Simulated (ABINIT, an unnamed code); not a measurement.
## CaC2 (C2/c): G0W0 with ABINIT, start to end

How does a plane-wave GW calculation on CaC2 (C2/c) run from the first input to the gap?

Program: ABINIT 10.8.3. Level of theory: PBEsol and many-body steps on it, plane waves. Results are calculated unless marked as measured.

**1. Starting point**

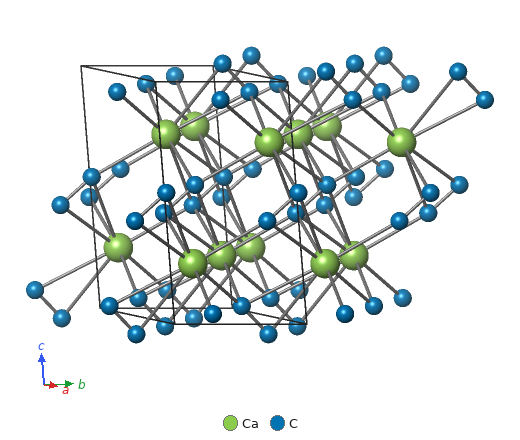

The starting structure, seen slightly off an axis (calcium green, carbon blue). 1×2×1 cells are drawn. This picture shows the conventional cell, with its axes. Some periodic images of atoms are drawn too.

As a file:

```cif
data_structure
_symmetry_space_group_name_H-M 'C2/c'
_symmetry_Int_Tables_number 15
_cell_length_a 6.5957
_cell_length_b 4.1626
_cell_length_c 7.3841
_cell_angle_alpha 90.000
_cell_angle_beta 107.317
_cell_angle_gamma 90.000
_cell_volume 193.54
loop_
_atom_site_label
_atom_site_type_symbol
_atom_site_symmetry_multiplicity
_atom_site_Wyckoff_symbol
_atom_site_fract_x
_atom_site_fract_y
_atom_site_fract_z
_atom_site_occupancy
Ca1 Ca 4 e 0.00000 0.82548 0.75000 1
C1 C 8 f 0.78019 0.35948 0.56012 1
```

The cell and positions are those that the Materials Project relaxed with its own functionals (PBE, PBE+U or r2SCAN), kept fixed.

**2. Ground state**

This step: ABINIT 10.8.3; DFT, PBEsol, plane waves, norm-conserving pseudopotentials.

The ground-state density comes first.

Contents of run.abi:

```
acell 3*1.0 Angstrom
rprim 
  3.297827767800 -2.081286146600 0.000000000000
  3.297827767800 2.081286146600 0.000000000000
  -2.197991370000 0.000000000000 7.049379776000
ntypat 2
znucl 20 6
natom 6
typat 1 1 2 2 2 2
xred 
  0.174515950000 0.825484050000 0.750000000000
  0.825484050000 0.174515950000 0.250000000000
  0.420705100000 0.139672800000 0.560116910000
  0.860327200000 0.579294900000 0.939883090000
  0.139672800000 0.420705100000 0.060116910000
  0.579294900000 0.860327200000 0.439883090000
pp_dirpath "pseudos"
pseudos "Ca.upf, C.upf"
ecut 37
ngkpt 6 6 4
nshiftk 1
shiftk 0 0 0
kptopt 1
chksymbreak 0
nband 25
occopt 1
tolvrs 1e-10
nstep 60
prtwf 0
optforces 0
optstress 0
indata_prefix "in"
outdata_prefix "out"
tmpdata_prefix "tmp"
```

The run is started by

```
> OMP_NUM_THREADS=1 mpirun -n 8 abinit run.abi > log
```

Numbers of over 12 decimals in the logs are rounded to 6 here.

Log:

```text
.Version 10.8.3 of ABINIT. v10.8.2 released Aug 2026.

 Symmetries : space group C2/c (# 15); Bravais mC (1-face-center monocl.)
================================================================================
 Values of the parameters that define the memory need of the present run
     intxc =       0    ionmov =       0      iscf =       7    lmnmax =       6
     lnmax =       6     mgfft =      80  mpssoang =       3    mqgrid =    3648
     natom =       6  nloc_mem =       1    nspden =       1   nspinor =       1
    nsppol =       1      nsym =       4    n1xccc =    2501    ntypat =       2
    occopt =       1   xclevel =       2
-    mband =          25        mffmem =           1         mkmem =           6
       mpw =        7049          nfft =      162000          nkpt =          47
================================================================================
  Rough estimation (10% accuracy) of disk space for files :
================================================================================

--------------------------------------------------------------------------------
------------- Echo of variables that govern the present computation ------------
--------------------------------------------------------------------------------
 -outvars: echo values of preprocessed input variables --------
            acell      1.8897261259E+00  1.8897261259E+00  1.8897261259E+00 Bohr

      chksymbreak           0
             ecut      3.70000000E+01 Hartree
-          fftalg         312

              ixc     -116133
              kpt      0.00000000E+00  0.00000000E+00  0.00000000E+00
                       1.66666667E-01  0.00000000E+00  0.00000000E+00
                       3.33333333E-01  0.00000000E+00  0.00000000E+00
                       5.00000000E-01  0.00000000E+00  0.00000000E+00
                       1.66666667E-01  1.66666667E-01  0.00000000E+00
                       3.33333333E-01  1.66666667E-01  0.00000000E+00
                       5.00000000E-01  1.66666667E-01  0.00000000E+00
                      -3.33333333E-01  1.66666667E-01  0.00000000E+00
                      -1.66666667E-01  1.66666667E-01  0.00000000E+00
   [... 36 further rows ...]
                      -3.33333333E-01  3.33333333E-01  5.00000000E-01
                       5.00000000E-01  5.00000000E-01  5.00000000E-01
         kptrlatt        6    0    0      0    6    0      0    0    4
          kptrlen      4.42158408E+01
P           mkmem           6
            natom           6
            nband          25
            ngfft          45      45      80
             nkpt          47
            nstep          60
             nsym           4
           ntypat           2
              occ      2.000000  2.000000  2.000000  2.000000  2.000000  2.000000
                       2.000000  2.000000  2.000000  2.000000  2.000000  2.000000
                       2.000000  2.000000  2.000000  2.000000  2.000000  2.000000
                       0.000000  0.000000  0.000000  0.000000  0.000000  0.000000
                       0.000000
        optforces           0
        optstress           0
            prtwf           0
            rprim      3.2978277678E+00 -2.0812861466E+00  0.0000000000E+00
[...]
spgroup          15

           tolvrs      1.00000000E-10

             xred      1.7451595000E-01  8.2548405000E-01  7.5000000000E-01
[...]
znucl       20.00000    6.00000

================================================================================

 chkinp: Checking input parameters for consistency.

================================================================================
== DATASET  1 ==================================================================
-   mpi_nproc: 8, omp_nthreads: 1 (-1 if OMP is not activated)

--- !DatasetInfo
iteration_state: {dtset: 1, }
dimensions: {natom: 6, nkpt: 47, mband: 25, nsppol: 1, nspinor: 1, nspden: 1, mpw: 7049, }
cutoff_energies: {ecut:  37.0, pawecutdg:  -1.0, }
electrons: {nelect:   3.60000000E+01, charge:   0.00000000E+00, occopt:   1.00000000E+00, tsmear:   1.00000000E-02, }

 Real(R)+Recip(G) space primitive vectors, cartesian coordinates (Bohr,Bohr^-1):
 R(1)=  6.2319913 -3.9330608  0.0000000  G(1)=  0.0802312 -0.1271275  0.0250160
 R(2)=  6.2319913  3.9330608  0.0000000  G(2)=  0.0802312  0.1271275  0.0250160
 R(3)= -4.1536017  0.0000000 13.3213971  G(3)=  0.0000000  0.0000000  0.0750672
 Unit cell volume ucvol=  6.5303622E+02 bohr^3
 Angles (23,13,12)=  1.04579692E+02  1.04579692E+02  6.45127187E+01 degrees

 getcut: wavevector=  0.0000  0.0000  0.0000  ngfft=  45  45  80
         ecut(hartree)=     37.000   => boxcut(ratio)=   2.09413

--- Pseudopotential description ------------------------------------------------
- Ca Generated using ONCVPSP code by D. R. Hamann
- 20.00000  10.00000  180301                  znucl, zion, pspdat
12 -116133 2 -1 1746                          pspcod,pspxc,lmax,lloc,mmax
     nproj     2     2     2
  pspatm : epsatm=   12.46101000
         --- l  ekb(1:nproj) -->
[...]
pspatm: atomic psp has been read  and splines computed

- C Generated using ONCVPSP code by D. R. Hamann
-  6.00000   4.00000  180301                  znucl, zion, pspdat
12 -116133 1 -1 1248                          pspcod,pspxc,lmax,lloc,mmax
     nproj     2     2     0
  pspatm : epsatm=    4.34909242
         --- l  ekb(1:nproj) -->
[...]
pspatm: atomic psp has been read  and splines computed

   1.52346203E+03                                ecore*ucvol(ha*bohr**3)
--------------------------------------------------------------------------------

_setup2: Arith. and geom. avg. npw (full set) are    7020.063    7020.052

================================================================================

--- !BeginCycle
iteration_state: {dtset: 1, }
solver: {iscf: 7, nstep: 60, nline: 4, wfoptalg: 0, }
tolerances: {tolvrs: 1.00E-10, }

     iter   Etot(hartree)      deltaE(h)  residm     vres2
 ETOT  1  -101.00680146702    -1.010E+02 7.597E-02 1.591E+03
 ETOT  2  -101.24155588640    -2.348E-01 2.795E-02 3.253E+02
 ETOT  3  -101.28865105725    -4.710E-02 4.776E-03 1.647E+00
 ETOT  4  -101.28906369299    -4.126E-04 4.749E-03 3.842E-02
 ETOT  5  -101.28907071687    -7.024E-06 2.196E-03 1.268E-02
 ETOT  6  -101.28907251507    -1.798E-06 1.608E-03 7.499E-04
 ETOT  7  -101.28907261511    -1.000E-07 9.110E-04 3.461E-05
 ETOT  8  -101.28907261947    -4.365E-09 1.132E-03 2.162E-06
 ETOT  9  -101.28907261984    -3.617E-10 6.361E-04 1.188E-07
 ETOT 10  -101.28907261985    -1.644E-11 7.958E-04 6.654E-09
 ETOT 11  -101.28907261985    -1.847E-13 4.241E-04 1.870E-10
 ETOT 12  -101.28907261985     2.018E-12 5.017E-04 9.810E-12

 At SCF step   12       vres2   =  9.81E-12 < tolvrs=  1.00E-10 =>converged.

--- !ResultsGS
iteration_state: {dtset: 1, }
comment   : Summary of ground state results
lattice_vectors:
- [  6.2319913,  -3.9330608,   0.0000000, ]
- [  6.2319913,   3.9330608,   0.0000000, ]
- [ -4.1536017,   0.0000000,  13.3213971, ]
lattice_lengths: [   7.36931,    7.36931,   13.95393, ]
lattice_angles: [104.580, 104.580,  64.513, ] # degrees, (23, 13, 12)
lattice_volume:   6.5303622E+02
convergence: {deltae:  2.018E-12, res2:  9.810E-12, residm:  5.017E-04, diffor:  0.000E+00, }
etotal    :  -1.01289073E+02
entropy   :   0.00000000E+00
fermie    :   9.45945647E-02
cartesian_stress_tensor: null
pressure_GPa: null
xred      :
- [  1.7452E-01,   8.2548E-01,   7.5000E-01, Ca]
- [  8.2548E-01,   1.7452E-01,   2.5000E-01, Ca]
- [  4.2071E-01,   1.3967E-01,   5.6012E-01,  C]
- [  8.6033E-01,   5.7929E-01,   9.3988E-01,  C]
- [  1.3967E-01,   4.2071E-01,   6.0117E-02,  C]
- [  5.7929E-01,   8.6033E-01,   4.3988E-01,  C]
cartesian_forces: null
force_length_stats: {min: null, max: null, mean: null, }

 Integrated electronic density in atomic spheres:
 ------------------------------------------------
 Atom  Sphere_radius  Integrated_density
[...]
================================================================================

 ----iterations are completed or convergence reached----

 Mean square residual over all n,k,spin=   70.013E-07; max=  50.172E-05
 reduced coordinates (array xred) for    6 atoms
[...]
0.825484050000      0.174515950000      0.250000000000
       0.420705100000      0.139672800000      0.560116910000
       0.860327200000      0.579294900000      0.939883090000
       0.139672800000      0.420705100000      0.060116910000
       0.579294900000      0.860327200000      0.439883090000
 rms dE/dt=  0.0000E+00; max dE/dt=  0.0000E+00; dE/dt below (all hartree)
    1       0.000000000000      0.000000000000      0.000000000000
    2       0.000000000000      0.000000000000      0.000000000000
    3       0.000000000000      0.000000000000      0.000000000000
    4       0.000000000000      0.000000000000      0.000000000000
    5       0.000000000000      0.000000000000      0.000000000000
    6       0.000000000000      0.000000000000      0.000000000000

 cartesian coordinates (angstrom) at end:
    1      1.649334     1.354851     5.287035
    2      2.748330    -1.354851     1.762345
    3      0.616898    -0.584909     3.948477
    4      2.681771    -0.584909     6.625593
    5      1.715893     0.584909     0.423787
    6      3.780767     0.584909     3.100903
 length scales=  1.889726125908  1.889726125908  1.889726125908 bohr
              =  1.000000000000  1.000000000000  1.000000000000 angstroms
 prteigrs : about to open file out_EIG
 Fermi (or HOMO) energy (hartree) =   0.09459   Average Vxc (hartree)=  -0.35387
 Eigenvalues (hartree) for nkpt=  47  k points:
 kpt#   1, nband= 25, wtk=  0.00694, kpt=  0.0000  0.0000  0.0000 (reduced coord)
  -1.31309   -1.31281   -0.62332   -0.61839   -0.61628   -0.61619   -0.61600   -0.61581
  -0.35837   -0.34432   -0.05559    0.01094    0.02115    0.05235    0.06207    0.06357
   0.07548    0.08064    0.20944    0.24080    0.25609    0.27669    0.30521    0.32528
   0.33702
 prteigrs : prtvol=0 or 1, do not print more k-points.

--- !EnergyTerms
iteration_state     : {dtset: 1, }
comment             : Components of total free energy in Hartree
kinetic             :  4.23374255099568E+01
hartree             :  2.12224159688219E+01
xc                  : -2.28340143886290E+01
Ewald energy        : -6.89393930918837E+01
psp_core            :  2.33289055112490E+00
local_psp           : -8.10557800428862E+01
non_local_psp       :  5.64738287364428E+00
total_energy        : -1.01289072619851E+02
total_energy_eV     : -2.75621607755598E+03
band_energy         : -1.35606392416158E+01

== END DATASET(S) ==============================================================
================================================================================

 -outvars: echo values of variables after computation  --------
           etotal     -1.0128907262E+02
            nband          25
             nkpt          47
          spgroup          15
 [... the other variables as echoed above ...]

 Calculation completed.
```

It took 34 s on 8 MPI ranks of Intel Xeon 6975P-C (Granite Rapids), shared host; peak memory 0.95 GiB.

Numbers from this step:

```yaml
total_energy: -2756.2161 eV
gap: 1.916 eV
k_of_the_valence_top: -0.3333, 0.1667, 0
k_of_the_conduction_bottom: 0.5, 0.5, 0
least_direct_gap: 2.592 eV
```

The gap is indirect, with the least direct gap 0.68 eV higher.

**3. Empty states on the mesh, 4×4×2 mesh, 336 bands**

The sums over transitions need many empty states on a uniform mesh; this step solves for them.

Changes to run.abi since step 2:

```diff
@@ -19,3 +19,3 @@
 ecut 37
-ngkpt 6 6 4
+ngkpt 4 4 2
 nshiftk 1
@@ -24,9 +24,10 @@
 chksymbreak 0
-nband 25
-occopt 1
-tolvrs 1e-10
+iscf -2
+irdden 1
+istwfk *1
+nband 336
+nbdbuf 30
+tolwfr 1e-09
 nstep 60
-prtwf 0
-optforces 0
-optstress 0
+prtvol 0
 indata_prefix "in"
```

Log:

```text
.Version 10.8.3 of ABINIT. v10.8.2 released Aug 2026.

 Symmetries : space group C2/c (# 15); Bravais mC (1-face-center monocl.)
[... echo of the input left out ...]
== DATASET  1 ==================================================================
-   mpi_nproc: 8, omp_nthreads: 1 (-1 if OMP is not activated)

--- !DatasetInfo
iteration_state: {dtset: 1, }
dimensions: {natom: 6, nkpt: 14, mband: 336, nsppol: 1, nspinor: 1, nspden: 1, mpw: 7050, }
cutoff_energies: {ecut:  37.0, pawecutdg:  -1.0, }
electrons: {nelect:   3.60000000E+01, charge:   0.00000000E+00, occopt:   1.00000000E+00, tsmear:   1.00000000E-02, }

 Real(R)+Recip(G) space primitive vectors, cartesian coordinates (Bohr,Bohr^-1):
 R(1)=  6.2319913 -3.9330608  0.0000000  G(1)=  0.0802312 -0.1271275  0.0250160
 R(2)=  6.2319913  3.9330608  0.0000000  G(2)=  0.0802312  0.1271275  0.0250160
 R(3)= -4.1536017  0.0000000 13.3213971  G(3)=  0.0000000  0.0000000  0.0750672
 Unit cell volume ucvol=  6.5303622E+02 bohr^3
 Angles (23,13,12)=  1.04579692E+02  1.04579692E+02  6.45127187E+01 degrees

 getcut: wavevector=  0.0000  0.0000  0.0000  ngfft=  45  45  80
         ecut(hartree)=     37.000   => boxcut(ratio)=   2.09413

--- Pseudopotential description ------------------------------------------------
- Ca Generated using ONCVPSP code by D. R. Hamann
- 20.00000  10.00000  180301                  znucl, zion, pspdat
12 -116133 2 -1 1746                          pspcod,pspxc,lmax,lloc,mmax
     nproj     2     2     2
  pspatm : epsatm=   12.46101000
         --- l  ekb(1:nproj) -->
             0   10.054847    0.973777
             1    2.998958    0.458102
             2   -3.447298   -1.091650
 pspatm: atomic psp has been read  and splines computed

- C Generated using ONCVPSP code by D. R. Hamann
-  6.00000   4.00000  180301                  znucl, zion, pspdat
12 -116133 1 -1 1248                          pspcod,pspxc,lmax,lloc,mmax
     nproj     2     2     0
  pspatm : epsatm=    4.34909242
         --- l  ekb(1:nproj) -->
[...]
pspatm: atomic psp has been read  and splines computed

--------------------------------------------------------------------------------

================================================================================
 prteigrs : about to open file out_EIG
 Non-SCF case, kpt    1 (  0.00000  0.00000  0.00000), residuals and eigenvalues=
  1.14E-10  1.13E-10  3.30E-10  2.07E-10  3.64E-10  2.38E-10  3.25E-10  2.64E-10
  9.03E-11  8.02E-11  6.97E-11  1.01E-10  1.47E-10  9.73E-11  9.68E-11  1.21E-10
  1.57E-10  1.02E-10  8.60E-11  1.36E-10  1.55E-10  1.35E-10  1.28E-10  2.14E-10
[...]
-1.3131E+00 -1.3128E+00 -6.2332E-01 -6.1839E-01 -6.1628E-01 -6.1619E-01
 -6.1600E-01 -6.1581E-01 -3.5837E-01 -3.4432E-01 -5.5586E-02  1.0937E-02
  2.1153E-02  5.2352E-02  6.2072E-02  6.3565E-02  7.5481E-02  8.0639E-02
[...]
4.3366E+00  4.3383E+00  4.3530E+00  4.3591E+00  4.3748E+00  4.3944E+00
  4.3965E+00  4.4054E+00  4.4287E+00  4.4479E+00  4.4646E+00  4.4756E+00
 prteigrs : prtvol=0 or 1, do not print more k-points.

--- !ResultsGS
iteration_state: {dtset: 1, }
comment   : Summary of ground state results
lattice_vectors:
- [  6.2319913,  -3.9330608,   0.0000000, ]
- [  6.2319913,   3.9330608,   0.0000000, ]
- [ -4.1536017,   0.0000000,  13.3213971, ]
lattice_lengths: [   7.36931,    7.36931,   13.95393, ]
lattice_angles: [104.580, 104.580,  64.513, ] # degrees, (23, 13, 12)
lattice_volume:   6.5303622E+02
convergence: {deltae:  0.000E+00, res2:  0.000E+00, residm:  9.993E-10, diffor:  0.000E+00, }
etotal    :  -1.01289073E+02
entropy   :   0.00000000E+00
fermie    :   9.45945647E-02
cartesian_stress_tensor: null
pressure_GPa: null
xred      :
- [  1.7452E-01,   8.2548E-01,   7.5000E-01, Ca]
- [  8.2548E-01,   1.7452E-01,   2.5000E-01, Ca]
- [  4.2071E-01,   1.3967E-01,   5.6012E-01,  C]
- [  8.6033E-01,   5.7929E-01,   9.3988E-01,  C]
- [  1.3967E-01,   4.2071E-01,   6.0117E-02,  C]
- [  5.7929E-01,   8.6033E-01,   4.3988E-01,  C]
cartesian_forces: null
force_length_stats: {min: null, max: null, mean: null, }

 Integrated electronic density in atomic spheres:
 ------------------------------------------------
 Atom  Sphere_radius  Integrated_density
[...]
================================================================================

 ----iterations are completed or convergence reached----

 Mean square residual over all n,k,spin=   33.425E-11; max=  99.928E-11
 reduced coordinates (array xred) for    6 atoms
[...]
0.139672800000      0.420705100000      0.060116910000
       0.579294900000      0.860327200000      0.439883090000

 cartesian coordinates (angstrom) at end:
    1      1.649334     1.354851     5.287035
    2      2.748330    -1.354851     1.762345
    3      0.616898    -0.584909     3.948477
    4      2.681771    -0.584909     6.625593
    5      1.715893     0.584909     0.423787
    6      3.780767     0.584909     3.100903
 length scales=  1.889726125908  1.889726125908  1.889726125908 bohr
              =  1.000000000000  1.000000000000  1.000000000000 angstroms
 prteigrs : about to open file out_EIG
 Eigenvalues (hartree) for nkpt=  14  k points:
 kpt#   1, nband=336, wtk=  0.03125, kpt=  0.0000  0.0000  0.0000 (reduced coord)
[...]
4.28083    4.28469    4.29369    4.29965    4.33664    4.33834    4.35297    4.35911
   4.37477    4.39440    4.39649    4.40541    4.42869    4.44793    4.46456    4.47558
 prteigrs : prtvol=0 or 1, do not print more k-points.

== END DATASET(S) ==============================================================
================================================================================

 -outvars: echo values of variables after computation  --------
            nband         336
             nkpt          14
          spgroup          15
 [... the other variables as echoed above ...]

 Calculation completed.
```

The job ended after 3.6 min (8 MPI ranks; peak memory 1.2 GiB).

This step gave:

```yaml
gap: 1.892 eV
k_of_the_valence_top: -0.25, 0.25, 0
k_of_the_conduction_bottom: 0.5, 0.5, 0
least_direct_gap: 2.592 eV
k_points_computed: 14
lowest_point_of_the_top_converged_band_above_the_valence_top: 108.7008 eV
```

On this mesh the gap is 1.892 eV.

(Part 1 of 2 ends here.)

[Paths, hosts, dates, memory and timing lines, banners, echoed tables and standing remarks are left out of the program output.]

[Logs are printed without paths, hosts, clocks, repeated set-up lines and the standing remarks that a program may print on its own settings, such as how far it seeks lower states.]

[Runs of the session that timed out or met a known fault of the program may be left out.]

[Hosts, paths, dates, database ids (printed as entryN), source tags and the programs' standing remarks are cut or masked in the printed files.]

[G0W0 gaps are taken among the corrected bands and points alone; a level outside them can change the order at an edge.]

[Where the unnamed code stands beside ABINIT at settings called matched, ABINIT's density can come from a denser mesh and the files from another edition; pairs whose starting gaps differed by over 0.03 eV were left out, so agreement reads better than it is.]
